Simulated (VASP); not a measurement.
# PbSe (Clausthalite): structure and properties in VASP, part 3 of 3

What structure does PbSe (Clausthalite) take at this level, and what are its properties? The start is a cell from a database of measured crystal structures.

VASP 6.6.1; PBE with D3(BJ); plane waves and PAW (Pb_d, Se).

So far, gap on the k-mesh (eV): step 2 (relaxing cell and atoms (PBE + D3(BJ))) 0.308; step 5 (density of states (PBE + D3(BJ))) 0.699. The relaxed cell has a = 6.131 Å (conventional setting).

## 6. Vibrations at Γ (PBE + D3(BJ))

Zone-centre modes test whether the atoms sit at a minimum within this cell. IBRION = 6 takes the force constants from differences of forces between displaced cells, so the forces must be tight.

The input, INCAR:

```
SYSTEM = PbSe
PREC = Accurate
ENCUT = 400
EDIFF = 1E-08
NELM = 100
ISMEAR = 0
SIGMA = 0.05
LREAL = .FALSE.
ALGO = Normal
GGA = PE
IVDW = 12
NBANDS = 16
LORBIT = 11
LWAVE = .FALSE.
LCHARG = .FALSE.
KPAR = 2
IBRION = 6
NFREE = 2
POTIM = 0.015
ISIF = 2
NSW = 1
```

The input, POSCAR:

```
PbSe
1.0
    0.0000000000      3.0653755979      3.0653755979
    3.0653755979      0.0000000000      3.0653755979
    3.0653755979      3.0653755979      0.0000000000
Pb Se
1 1
Direct
    0.0000000000      0.0000000000      0.0000000000
    0.5000000000      0.5000000000      0.5000000000
```

The input, KPOINTS:

```
Automatic mesh
0
Gamma
6 6 6
0 0 0
```

Potentials, in the order of the species: Pb_d and Se (PBE family, release 64).

Command:

```
> mpirun -np 2 vasp_std
```

The program printed:

```text
[... set-up lines as in an earlier step ...]
 entering main loop
       N       E                     dE             d eps       ncg     rms          rms(c)
DAV:   1     0.143954296770E+03    0.14395E+03   -0.83057E+03   512   0.105E+03
DAV:   2     0.138279167523E+01   -0.14257E+03   -0.13848E+03   544   0.296E+02
DAV:   3    -0.827943946924E+01   -0.96622E+01   -0.96302E+01   704   0.827E+01
DAV:   4    -0.846876870789E+01   -0.18933E+00   -0.18928E+00   600   0.140E+01
DAV:   5    -0.847446717804E+01   -0.56985E-02   -0.56982E-02   728   0.214E+00    0.277E+00
DAV:   6    -0.818661225869E+01    0.28785E+00   -0.75253E-01   768   0.610E+00    0.157E+00
DAV:   7    -0.818196980792E+01    0.46425E-02   -0.12239E-01   656   0.174E+00    0.867E-01
DAV:   8    -0.818537621398E+01   -0.34064E-02   -0.13918E-02   624   0.133E+00    0.176E-01
DAV:   9    -0.818487205863E+01    0.50416E-03   -0.29503E-03   792   0.540E-01    0.522E-02
DAV:  10    -0.818495150351E+01   -0.79445E-04   -0.22259E-04   624   0.926E-02    0.180E-02
DAV:  11    -0.818495779817E+01   -0.62947E-05   -0.47523E-05   672   0.742E-02    0.666E-03
DAV:  12    -0.818495793072E+01   -0.13255E-06   -0.26219E-06   640   0.126E-02    0.153E-03
DAV:  13    -0.818495800676E+01   -0.76039E-07   -0.11762E-07   672   0.328E-03    0.414E-04
DAV:  14    -0.818495803362E+01   -0.26865E-07   -0.59895E-08   592   0.135E-03    0.138E-04
DAV:  15    -0.818495803881E+01   -0.51825E-08   -0.10297E-09   520   0.237E-04
   1 F= -.89180576E+01 E0= -.89180576E+01  d E =-.803519E-07
 Found     2 degrees of freedom:
 Finite differences POTIM= 0.01500 DOF=   2
 bond charge predicted
       N       E                     dE             d eps       ncg     rms          rms(c)
DAV:   1    -0.818182712876E+01    0.31309E-02   -0.15988E+00  1216   0.694E+00    0.833E-02
DAV:   2    -0.818493177878E+01   -0.31047E-02   -0.31977E-02  1400   0.166E+00    0.401E-02
DAV:   3    -0.818492761885E+01    0.41599E-05   -0.19978E-04  1384   0.134E-01    0.271E-02
DAV:   4    -0.818492235485E+01    0.52640E-05   -0.44220E-05  1256   0.992E-02    0.945E-03
DAV:   5    -0.818492446223E+01   -0.21074E-05   -0.71554E-06  1464   0.343E-02    0.289E-03
DAV:   6    -0.818492416904E+01    0.29318E-06   -0.51604E-07  1328   0.109E-02    0.123E-03
DAV:   7    -0.818492406973E+01    0.99314E-07   -0.15465E-07  1304   0.552E-03    0.256E-04
DAV:   8    -0.818492406539E+01    0.43397E-08   -0.47927E-09   672   0.604E-04
   2 F= -.89180246E+01 E0= -.89180245E+01  d E =-.658748E-07
[...]
3 F= -.89180246E+01 E0= -.89180245E+01  d E =-.658605E-07
[...]
4 F= -.89180275E+01 E0= -.89180274E+01  d E =-.658744E-07
 Finite differences progress:
  Degree of freedom:   2/  2
  Displacement:        1/  2
  Total:               3/  4
 bond charge predicted
       N       E                     dE             d eps       ncg     rms          rms(c)
DAV:   1    -0.818265796158E+01    0.22690E-02   -0.64633E-01   960   0.300E+00    0.169E-01
DAV:   2    -0.818498809953E+01   -0.23301E-02   -0.24460E-02  1184   0.947E-01    0.462E-02
DAV:   3    -0.818493675642E+01    0.51343E-04   -0.29200E-04  1224   0.106E-01    0.296E-02
DAV:   4    -0.818492529243E+01    0.11464E-04   -0.10986E-04  1208   0.529E-02    0.986E-03
DAV:   5    -0.818492694932E+01   -0.16569E-05   -0.16490E-05  1184   0.222E-02    0.630E-03
DAV:   6    -0.818492699222E+01   -0.42899E-07   -0.64222E-07  1248   0.504E-03    0.369E-03
DAV:   7    -0.818492694719E+01    0.45030E-07   -0.17345E-07  1216   0.274E-03    0.456E-04
DAV:   8    -0.818492695102E+01   -0.38256E-08   -0.41412E-08  1160   0.107E-03
   5 F= -.89180275E+01 E0= -.89180274E+01  d E =-.658562E-07
 Finite differences progress:
  Degree of freedom:   2/  2
  Displacement:        2/  2
  Total:               4/  4
```

Wall time 25 s (2 MPI ranks of Intel Xeon 6975P-C (Granite Rapids), shared host); peak memory 0.34 GiB.

From OUTCAR (step 6):

```text
   NELECT =      20.0000    total number of electrons

 Edisp (eV)   -0.73310

 E-fermi :   5.1605

 k-point     1 :       0.0000    0.0000    0.0000
  band No.  band energies     occupation
    ...
      6      -8.5462      2.00000
      7      -1.3006      2.00000
      8       3.1514      2.00000
      9       3.1519      2.00000
     10       3.1519      2.00000
     11       9.7113      0.00000
     12       9.7113      0.00000
     13       9.7132      0.00000
     14      11.5368      0.00000
     15      11.5382      0.00000
    ...

 Edisp (eV)   -0.73310

  Total       0.00364    -0.00005    -0.00005     0.00000     0.00000     0.00000
  in kB       0.10131    -0.00146    -0.00146     0.00000     0.00000     0.00000
  external pressure =        0.03 kB  Pullay stress =        0.00 kB

 POSITION                                       TOTAL-FORCE (eV/Angst)
 -----------------------------------------------------------------------------------
      0.00000      0.00000      0.00000        -0.004075      0.000000      0.000000
      3.05038      3.06538      3.06538         0.004075      0.000000      0.000000
 -----------------------------------------------------------------------------------
    total drift:                               -0.000014      0.000000      0.000000

  FREE ENERGIE OF THE ION-ELECTRON SYSTEM (eV)
  ---------------------------------------------------
  free  energy   TOTEN  =        -8.9180274513 eV

  energy  without entropy=       -8.9180273855  energy(sigma->0) =       -8.91802742

 Eigenvectors and eigenvalues of the dynamical matrix
 ----------------------------------------------------

   1 f  =    1.085108 THz     6.817933 2PiTHz   36.195300 cm-1     4.487643 meV
             X         Y         Z           dx          dy          dz
      0.000000  0.000000  0.000000     0.536848    0.000000    0.000000
      3.065376  3.065376  3.065376    -0.843679   -0.000000    0.000000

   2 f  =    1.085108 THz     6.817933 2PiTHz   36.195300 cm-1     4.487643 meV
             X         Y         Z           dx          dy          dz
      0.000000  0.000000  0.000000     0.000000   -0.536848   -0.000000
      3.065376  3.065376  3.065376    -0.000000    0.843679   -0.000000

   3 f  =    1.085108 THz     6.817933 2PiTHz   36.195300 cm-1     4.487643 meV
             X         Y         Z           dx          dy          dz
      0.000000  0.000000  0.000000     0.000000    0.000000   -0.536848
      3.065376  3.065376  3.065376     0.000000    0.000000    0.843679

   4 f/i=    0.014802 THz     0.093004 2PiTHz    0.493742 cm-1     0.061216 meV
             X         Y         Z           dx          dy          dz
      0.000000  0.000000  0.000000    -0.062096    0.806185   -0.240841
      3.065376  3.065376  3.065376    -0.039513    0.512989   -0.153252

   5 f/i=    0.014802 THz     0.093004 2PiTHz    0.493742 cm-1     0.061216 meV
             X         Y         Z           dx          dy          dz
      0.000000  0.000000  0.000000     0.841379    0.060800   -0.013412
      3.065376  3.065376  3.065376     0.535384    0.038688   -0.008534

   6 f/i=    0.014802 THz     0.093004 2PiTHz    0.493742 cm-1     0.061216 meV
             X         Y         Z           dx          dy          dz
      0.000000  0.000000  0.000000    -0.004541    0.241172    0.808462
      3.065376  3.065376  3.065376    -0.002889    0.153462    0.514438

 ELASTIC MODULI CONTR FROM IONIC RELAXATION (kBar)
 Direction    XX          YY          ZZ          XY          YZ          ZX
 --------------------------------------------------------------------------------
 XX           0.0000      0.0000      0.0000      0.0000      0.0000      0.0000
 YY           0.0000      0.0000      0.0000      0.0000      0.0000      0.0000
 ZZ           0.0000      0.0000      0.0000      0.0000      0.0000      0.0000
 XY           0.0000      0.0000      0.0000      0.0000      0.0000      0.0000
 YZ           0.0000      0.0000      0.0000      0.0000      0.0000      0.0000
 ZX           0.0000      0.0000      0.0000      0.0000      0.0000      0.0000
 --------------------------------------------------------------------------------

[... 8 parts as in an earlier step ...]

[... 9 further parts left out ...]
```

CONTCAR:

```
PbSe
   1.00000000000000
     0.0000000000000000    3.0653755979000001    3.0653755979000001
     3.0653755979000001    0.0000000000000000    3.0653755979000001
     3.0653755979000001    3.0653755979000001    0.0000000000000000
  Pb              Se
     1     1
Direct
     0.0000000000000000    0.0000000000000000    0.0000000000000000
     0.5024466822288067    0.4975533177711932    0.4975533177711933
```

The last energy, forces, stress and levels in OUTCAR belong to the last displaced cell, not to the cell of POSCAR.

Numbers from this step:

```yaml
bands: 16
irreducible_k_points: 16
pressure_of_the_cell: 0.002198 GPa
largest_force_of_the_cell: 0 eV/Å
```

Transverse limit, no LO-TO splitting. The modes at Γ (shares of kinetic energy by element, %):

```
mode  frequency (cm⁻¹)  symmetry  Pb %  Se %
   1              -0.5  acoustic    71    29
   2              -0.5  acoustic    71    29
   3              -0.5  acoustic    71    29
   4              36.2       T1u    29    71
   5              36.2       T1u    29    71
   6              36.2       T1u    29    71
```

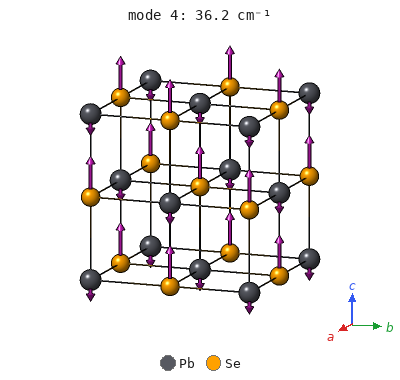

Displacement patterns of mode 4 at Γ; arrows are exaggerated. Some periodic images of atoms are drawn too.

The three acoustic modes lie within 0.5 cm⁻¹ of zero, and all others are real. By the characters of their eigenvectors the optical modes sort into (cm⁻¹) infrared active: T1u 36.

## 7. Optical spectrum (PBE + D3(BJ))

LOPTICS sums transitions from filled to empty bands. The mesh is finer than in the run before. NBANDS is raised for it.

The input, INCAR:

```
SYSTEM = PbSe
PREC = Accurate
ENCUT = 400
EDIFF = 1E-06
NELM = 100
ISMEAR = 0
SIGMA = 0.05
LREAL = .FALSE.
ALGO = Normal
GGA = PE
IVDW = 12
NBANDS = 26
LORBIT = 11
LWAVE = .FALSE.
LCHARG = .FALSE.
KPAR = 2
LOPTICS = .TRUE.
NEDOS = 1500
CSHIFT = 0.1
```

POSCAR is that of step 6.

The input, KPOINTS:

```
Automatic mesh
0
Gamma
9 9 9
0 0 0
```

Command:

```
> mpirun -np 2 vasp_std
```

The program printed:

```text
[... set-up lines as in an earlier step ...]
 entering main loop
       N       E                     dE             d eps       ncg     rms          rms(c)
DAV:   1     0.160971444581E+03    0.16097E+03   -0.74227E+03  1844   0.641E+02
DAV:   2     0.519263382945E+01   -0.15578E+03   -0.14462E+03  1970   0.217E+02
DAV:   3    -0.814034278716E+01   -0.13333E+02   -0.13191E+02  2272   0.683E+01
DAV:   4    -0.846313963674E+01   -0.32280E+00   -0.32251E+00  2248   0.108E+01
DAV:   5    -0.847324890552E+01   -0.10109E-01   -0.10108E-01  2488   0.191E+00    0.277E+00
DAV:   6    -0.818366597890E+01    0.28958E+00   -0.49448E-01  2926   0.377E+00    0.158E+00
DAV:   7    -0.817899764376E+01    0.46683E-02   -0.10285E-01  2364   0.110E+00    0.851E-01
DAV:   8    -0.818228871574E+01   -0.32911E-02   -0.10729E-02  2186   0.783E-01    0.127E-01
DAV:   9    -0.818194536313E+01    0.34335E-03   -0.19198E-03  2658   0.304E-01    0.529E-02
DAV:  10    -0.818200080418E+01   -0.55441E-04   -0.25645E-04  2018   0.601E-02    0.183E-02
DAV:  11    -0.818201542821E+01   -0.14624E-04   -0.38261E-05  2158   0.407E-02    0.139E-02
DAV:  12    -0.818201493260E+01    0.49561E-06   -0.14499E-06  2258   0.662E-03
   1 F= -.89151145E+01 E0= -.89151145E+01  d E =-.940436E-11
 optical routines
 imaginary and real dielectric function
 recalculating local potential from charge density
 direction            1
 direction            2
 direction            3
```

Run time: 12 s. Hardware: 2 MPI ranks; peak memory 0.4 GiB; 22 s of CPU time.

Parts of OUTCAR (step 7):

```text
   k-points           NKPTS =     35   k-points in BZ     NKDIM =     35   number of bands    NBANDS=     26

   NELECT =      20.0000    total number of electrons

 E-fermi :   5.0421

 k-point     1 :       0.0000    0.0000    0.0000
  band No.  band energies     occupation
    ...
      6      -8.5435      2.00000
      7      -1.2999      2.00000
      8       3.1541      2.00000
      9       3.1541      2.00000
     10       3.1541      2.00000
     11       9.7131      0.00000
     12       9.7131      0.00000
     13       9.7131      0.00000
     14      11.5377      0.00000
     15      11.5377      0.00000
    ...

 Edisp (eV)   -0.73310

  Total       0.00669     0.00669     0.00669     0.00000     0.00000     0.00000
  in kB       0.18596     0.18596     0.18596     0.00000     0.00000     0.00000
  external pressure =        0.19 kB  Pullay stress =        0.00 kB

 POSITION                                       TOTAL-FORCE (eV/Angst)
 -----------------------------------------------------------------------------------
      0.00000      0.00000      0.00000         0.000000      0.000000     -0.000000
      3.06538      3.06538      3.06538         0.000000     -0.000000      0.000000
 -----------------------------------------------------------------------------------
    total drift:                               -0.000000      0.000000      0.000000

  FREE ENERGIE OF THE ION-ELECTRON SYSTEM (eV)
  ---------------------------------------------------
  free  energy   TOTEN  =        -8.9151145195 eV

  energy  without entropy=       -8.9151145195  energy(sigma->0) =       -8.91511452

 plasma frequency squared (from intraband transitions) (eV^2)
  --------------------------------------------------------------------------------------
       0.000       0.000      -0.000
       0.000       0.000       0.000
       0.000       0.000       0.000

[... 8 parts as in an earlier step ...]

[... 8 further parts left out ...]
```

With so small a gap the low-energy part of the spectrum hangs on the few k-points near the gap and is not converged. These are independent-particle spectra without excitons or local fields, and fine structure depends on the mesh and on CSHIFT.

This step gave:

| Property | Result |
| --- | --- |
| bands | 26 |
| irreducible k-points | 35 |
| Fermi energy | 5.042 eV |
| pressure | 0.01860 GPa |

The imaginary dielectric function, xx has structure finer than the step of the table below, so its rows give means over 2 eV, whole bins alone (the curve runs from 0 to 25.0 eV). Peaks (eV: height): 1.3: 14.3, 2.3: 58.1, 2.9: 42.4.

The imaginary dielectric function, xx by photon energy; means over each step:

```
photon energy (eV)  imaginary dielectric function, xx
                 2                               23.8
                 4                               9.62
                 6                               2.98
                 8                               3.18
                10                               2.02
                12                               1.16
                14                              0.551
                16                              0.337
                18                              0.487
                20                              0.502
                22                              0.304
```

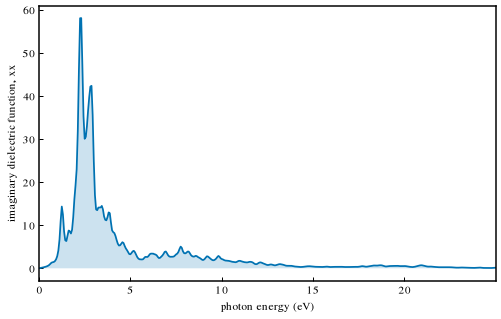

Imaginary dielectric function, xx against photon energy.

Table of real dielectric function, xx by photon energy:

```
photon energy (eV)  real dielectric function, xx
                 0                          20.8
                 2                          38.2
                 4                         -9.03
                 6                        -0.643
                 8                         -1.11
                10                         -1.41
                12                        -0.572
                14                        -0.474
                16                         0.142
                18                         0.548
                20                         0.289
                22                         0.270
                24                         0.511
```

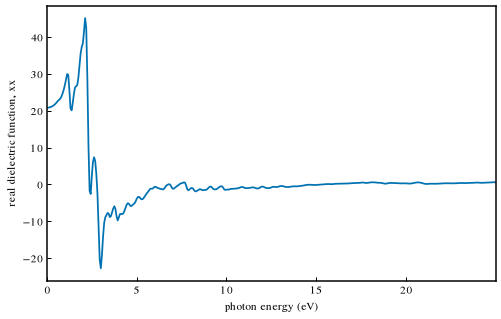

Real dielectric function, xx, plotted against photon energy.

This mesh misses the point of the least direct gap (0.31 eV in the band run), so the true onset lies lower. The mean of ε2 over directions passes 5 % of its top at 1.06 eV, against a least direct gap of 0.70 eV on this mesh, so the first direct transitions are weak, forbidden or few.

## 8. Ionic relaxation at fixed cell (PBE + D3(BJ)), changed input

This run is made with a changed input; what comes of it follows.

The input, INCAR:

```
SYSTEM = PbSe
PREC = Accurate
ENCUT = 400
EDIFF = 1E-06
NELM = 53
ISMEAR = 0
SIGMA = 0.05
LREAL = .FALSE.
ALGO = Normal
GGA = XX
IVDW = 12
NBANDS = 16
LORBIT = 11
LWAVE = .FALSE.
LCHARG = .FALSE.
KPAR = 2
IBRION = 2
NSW = 30
ISIF = 2
EDIFFG = -0.01
```

POSCAR is that of step 7.

The input, KPOINTS:

```
Automatic mesh
0
Gamma
6 6 6
0 0 0
```

Command:

```
> mpirun -np 2 vasp_std
```

The program printed:

```text
[banner, memory and clock lines left out]
running    2 mpi-ranks, on    1 nodes
[...]
|                                                                             |
|     EEEEEEE  RRRRRR   RRRRRR   OOOOOOO  RRRRRR      ###     ###     ###     |
|     E        R     R  R     R  O     O  R     R     ###     ###     ###     |
|     E        R     R  R     R  O     O  R     R     ###     ###     ###     |
|     EEEEE    RRRRRR   RRRRRR   O     O  RRRRRR       #       #       #      |
|     E        R   R    R   R    O     O  R   R                               |
|     E        R    R   R    R   O     O  R    R      ###     ###     ###     |
|     EEEEEEE  R     R  R     R  OOOOOOO  R     R     ###     ###     ###     |
|                                                                             |
|     Error: One of the selected functionals does not exist.                  |
|                                                                             |
|       ---->  I REFUSE TO CONTINUE WITH THIS SICK JOB ... BYE!!! <----       |
|                                                                             |

1
1
```

Run time: 1.8 s. Hardware: 2 MPI ranks.

VASP stopped before it finished a first electronic cycle.

VASP's message: “Error: One of the selected functionals does not exist.”. No number of this run is used.

The fault in the input: unknown functional word (GGA = "XX"). Use a GGA word that VASP lists.

## 9. What came out

| Item | Value |
| --- | --- |
| relaxed volume | 28.80 Å³/atom |
| relaxed conventional cell a, b, c | 6.131, 6.131, 6.131 Å |
| space group after relaxing, within 0.02 Å | Fm-3m (No. 225) |
| band gap | 0.308 eV, direct |
| gap among the points of the DOS mesh alone, an upper bound | 0.699 eV |
| highest zone-centre mode | 36.2 cm⁻¹ |
| strongest peak of ε2, mean over directions | 2.32 eV |

What this shows: With PBE + D3(BJ), PbSe (Clausthalite) relaxes to 28.80 Å³/atom in space group Fm-3m (held by the symmetry of the run) and has a direct gap of 0.308 eV. Against the listed cell the volume lies +0.5 %. Bands along the symmetry lines (PBE + D3(BJ)): On this path the gap is direct, 0.31 eV, with the valence top at L and the conduction bottom at L. Vibrations at Γ (PBE + D3(BJ)): The highest mode in this list at Γ, 36.2 cm⁻¹, is mostly motion of Se (71 % of the kinetic energy). Experiment finds a gap of 0.24 eV (pmc:9296461); the computed 0.31 eV is not graded against it, since it lacks spin-orbit coupling or the sample's magnetic order. Spin-orbit coupling is left out, and with elements this heavy it would split and shift bands near the edges, and it can change the kind of a small gap. Modes at Γ alone can't show that the crystal is stable at other wave vectors, and the LO-TO splitting is not included. No search among competing phases was made, and a listed structure need not be the one stable at ambient conditions. All values are for a static lattice at zero temperature.

[Lines on the potential files, build, host, timing and source positions are cut from VASP's logs without a mark.]

[Logs are printed without paths, hosts, clocks, repeated set-up lines and the standing remarks that a program may print on its own settings, such as how far it seeks lower states.]

[Hosts, paths, dates, database ids (printed as entryN), source tags and the programs' standing remarks are cut or masked in the printed files.]

[A measured line is paired with the nearest computed mode of its activity, which favours agreement.]

[In band tables of VASP the shares of atoms and orbitals are scaled to a sum of 1 inside the atoms' spheres.]
